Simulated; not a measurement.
# Thermal conductivity of GaAs

GaAs in the cubic space group F4̄3m, with a = 5.665 Å. r²SCAN force constants from the program, at the computed lattice constants; third-order terms from a 3 × 3 × 3 supercell, between atoms up to 4.2 Å apart, 19 × 19 × 19 phonon wavevectors.

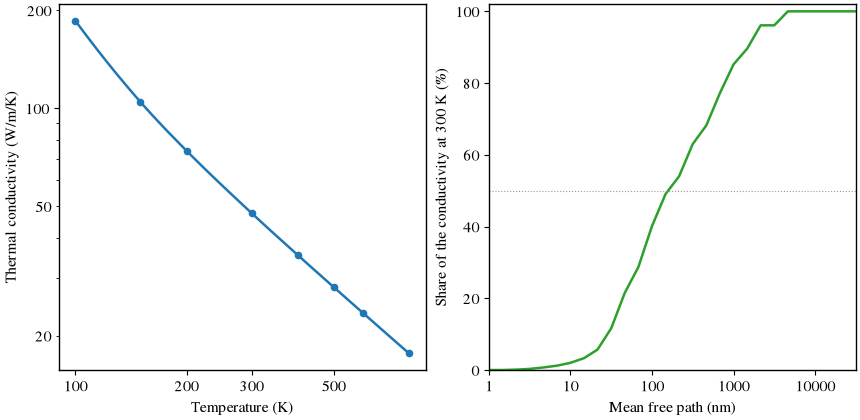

At 300 K the lattice conducts 48 W/m/K. From 300 K up the conductivity falls as T to the power −1.01, close to the 1/T that scattering between three phonons gives. In the relaxation-time approximation half of the heat at 300 K is carried by phonons with mean free paths under 150 nm. A film or grain of 200 nm would therefore conduct clearly worse than the bulk. Steps at the longest paths come from the finite mesh of wavevectors. Three-phonon scattering and scattering by natural isotopes are included, solved beyond the relaxation-time approximation. Four-phonon processes, which would lower the values, aren't included, nor are surfaces and defects, which limit real samples at low temperature.

Measured cost: 3.4 min on 1 × NVIDIA GB200 (shared by up to 2 runs) with 18 threads of Arm Neoverse V2, shared host (finite-displacement phonons and thermal conductivity, r2SCAN, GaAs, 2 atoms in the unit cell, k-mesh 6×6×6, cutoff 500 eV, q-mesh 6×6×6, third-order supercell 3×3×3, dense mesh 19×19×19).
